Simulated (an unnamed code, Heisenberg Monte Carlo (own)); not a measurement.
## NiF2: checking a spin model with pencil and paper

Task: from a short table of exchange couplings for NiF2, derive the molecular field and what follows from it.

Program: the unnamed code. Level of theory: PBEsol with U = 6 eV on Ni d; plane-wave spin-polarised DFT, collinear, default PAW files, exchange couplings from one run's states. Results are calculated unless marked as measured.

In doubt: warnings of the run leave room for a lower electronic state (unnamed code), so energies may not be the lowest and differences between runs may mislead; couplings from runs with rigid moments are approximate, which bears on exchange couplings and what follows from them.

**1. Set-up**

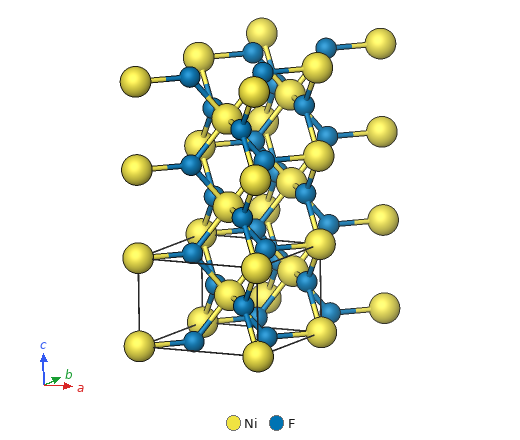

The cell as given, slightly off an axis (nickel yellow, fluorine blue). 1×2×3 cells are drawn. Some periodic images of atoms are drawn too.

**2. The couplings**

input.yaml reads:

```yaml
crystal:
  lattice:
    - [4.58494077, 0.0, 0.0]
    - [0.0, 4.67632614, 0.0]
    - [0.0, 0.0, 3.0795428]
  atoms:
    - { symbol: Ni, position: [0.0, 0.0, 0.0], spin: 1.7 }
    - { symbol: Ni, position: [0.5, 0.5, 0.5], spin: -1.7 }
    - { symbol: F, position: [0.28789257, 0.31916763, 0.0] }
    - { symbol: F, position: [0.21210743, 0.81916763, 0.5] }
    - { symbol: F, position: [0.71210743, 0.68083237, 0.0] }
    - { symbol: F, position: [0.78789257, 0.18083237, 0.5] }
magnetization:
  spin_polarized: true
kpoints:
  mp_grid: { grid: [6, 6, 8] }
  band_path:
    path:
      - [0.0, 0.0, 0.0]
      - [0.0, 0.0, -0.5]
      - [0.0, 0.5, -0.5]
      - [0.0, 0.5, 0.0]
      - [0.0, 0.0, 0.0]
      - [-0.5, 0.5, 0.0]
      - [-0.5, 0.5, -0.5]
    npoints: 11
hamiltonian:
  xc: pbesol
  hubbard:
    sites: [{ species: Ni, l: d, u_eff: 6.0, starting_ns: occupation_matrices }]
    projectors: ortho-atomic
scf:
  occupations: { method: fermi_dirac, width: 0.05 }
  lower_state_search: "off"
output:
  write_bands: true
  eigenstates:
    nscf_kmesh: { grid: [6, 6, 8] }
    top_band: c48
    exchange_couplings: { magnetic: [{ species: Ni }] }
checkpoint:
  read: ground.run
```

The run is started by

```sh
> dft run input.yaml --threads 4 --pin off --max-ram 15360MiB --backend cpu --events-out ev --progress --plain --runs-dir out
```

Numbers of over 12 decimals in the logs are rounded to 6 here.

The program printed:

```text
[...]
k-point 1 ↑: bands = [... 28 lower, 4.2139, 4.4991, 4.6514, 5.0190, 10.3326, 10.4166, 10.8049, 16.3313, ... 5 higher]
  k-point 2 ↑: bands = [... 28 lower, 4.3684, 4.4116, 4.4956, 4.5914, 10.2704, 10.2789, 12.0851, 17.1724, ... 5 higher]
  k-point 99 ↓: bands = [... 28 lower, 4.1078, 4.2548, 4.3740, 4.5908, 10.1710, 10.3632, 15.5911, 15.9195, ... 5 higher]
Occupation matrices written to <dir>
[key lines of the parts left out:]
SCF converged after 17 iterations
Magnetization: 0.0000 μB (32.0000 up, 32.0000 down)
Free energy (F): -14808.671055 eV
Fermi energy:    7.599941 eV
```

The job ended after 7.1 min (4 threads of Arm Neoverse V1, shared host; peak memory 1.3 GiB).

This run about the antiferromagnetic state, at constrained moments, gave the couplings below. The convention is E = −Σ J_ij e_i·e_j over ordered pairs of unit vectors, so every pair counts twice and J > 0 favours parallel moments. The Ni atoms that carry the moments see the same couplings, so one of them stands for all; s is +1 for neighbours whose moment is parallel in this state and −1 for opposed ones.

```
distance (Å)  neighbours z   s   J (meV)
        3.08             2  +1    -0.196
        3.62             8  -1     -1.42
        4.58             2  +1   0.00046
        4.68             2  +1  -0.00045
        5.52             4  +1   -0.0243
        5.60             4  +1   -0.0437
        5.66             8  -1   0.00377
        6.16             2  +1   -0.0401
```

Shells beyond 6.16 Å are left out: from this cut on the running sum stays, over the next shells, within 2.5 % of the sum out to 11.3 Å, so closeness to the program's value is partly built in; the exercise shows the formula.

**3. The molecular field**

In mean field each spin sees h = 2 J₀ m along its own direction, with J₀ = Σ z s J (the 2 comes from counting each pair twice). For classical unit spins m = coth x − 1/x with x = h/k_BT, which is x/3 for small x, so order sets in at k_BT = 2 J₀/3.

| distance (Å) | z × s × J | term (meV) | running J₀ (meV) | 2 J₀/3k_B (K) |
| --- | --- | --- | --- | --- |
| 3.08 | 2 × (+1) × (-0.196) | -0.392 | -0.392 | -3.03 |
| 3.62 | 8 × (-1) × (-1.42) | 11.4 | 11.0 | 84.9 |
| 4.58 | 2 × (+1) × (0.00046) | 9.2e-4 | 11.0 | 84.9 |
| 4.68 | 2 × (+1) × (-0.00045) | -9.0e-4 | 11.0 | 84.9 |
| 5.52 | 4 × (+1) × (-0.0243) | -0.0972 | 10.9 | 84.1 |
| 5.60 | 4 × (+1) × (-0.0437) | -0.175 | 10.7 | 82.8 |
| 5.66 | 8 × (-1) × (0.00377) | -0.0302 | 10.7 | 82.5 |
| 6.16 | 2 × (+1) × (-0.0401) | -0.0802 | 10.6 | 81.9 |

With k_B = 0.08617 meV/K: T = 2 × 10.59 / (3 × 0.08617) = 81.9 K. The program, summing all shells, gives 80.4 K.

**4. Energies of other orders**

The energy of a collinear order is −Σ z s J a spin, with the signs s of that order. Summed by program over every pair out to 11.3 Å, against the free energies of self-consistent runs at a smearing of 0.05 eV (meV a magnetic atom, above «antiferro +−»; q in fractions of the reciprocal vectors of the smallest cell):

| typed order | from the couplings | self-consistent | largest moment (μB) |
| --- | --- | --- | --- |
| antiferro q=(0,1/2,1/2) +−+− | 9.86 | 8.61 | 1.74 |
| antiferro q=(0,0,1/2) +−+− | 10.1 | 8.95 | 1.74 |
| antiferro q=(1/2,0,0) +−+− | 10.8 | 10.0 | 1.74 |
| antiferro q=(1/2,1/2,0) +−+− | 10.8 | 10.2 | 1.74 |
| ferro ++ | 22.6 | 21.6 | 1.75 |

**5. What came out**

```
J₀ from the table                     : 10.6 meV
mean-field temperature by hand        : 81.9 K
mean-field temperature of the program : 80.4 K
```

**Reading.** The table gives J₀ = 10.6 meV and a mean-field temperature of 81.9 K, 1.9 % from the program's value. Summed by distance, the neighbours at 3.62 Å support the order most, with 11.4 meV. The negative terms, 6 of 8, work against the order and lower J₀ by 0.775 meV together. The couplings miss the energies of the other orders by up to 14 %; leaving out the last 1 Å of pairs moves the sums by under 0.01 meV. Fluctuations lower the estimate: 54.9 K by Tyablikov, 57.4 K by Monte Carlo (own code), smoothed heat-capacity peak and 62.9 K by its susceptibility peak, against 80.4 K in mean field.

To bear in mind: In sibling runs with other settings (the kind of rotation, the Hubbard U, the functional and Hund's J; 2 of 7 at rigid moments) the mean-field temperature, where this order stays the lowest by its couplings, runs from 55.0 to 197 K. This exercise is set only for crystals whose listed pairs give the program's mean-field value within 4 %, so that agreement is no test of the method. Temperatures are for classical spins of fixed length. The cell is a computed entry of a database, at its computed volume; whether it is the phase that this substance takes at low temperature was not checked, so the results belong to this structure alone. The program's own search for lower states was off in the run that this rests on.

[Logs and program files are shortened in this print: banners, set-up blocks, solver, clock and traceback lines can be left out without a mark of their own.]

[Logs are printed without paths, hosts, clocks, repeated set-up lines and the standing remarks that a program may print on its own settings, such as how far it seeks lower states.]

[Hosts, paths, dates, database ids (printed as entryN), source tags and the programs' standing remarks are cut or masked in the printed files.]

[Where a cell is said to come from a database of computed structures, the database is the Materials Project.]
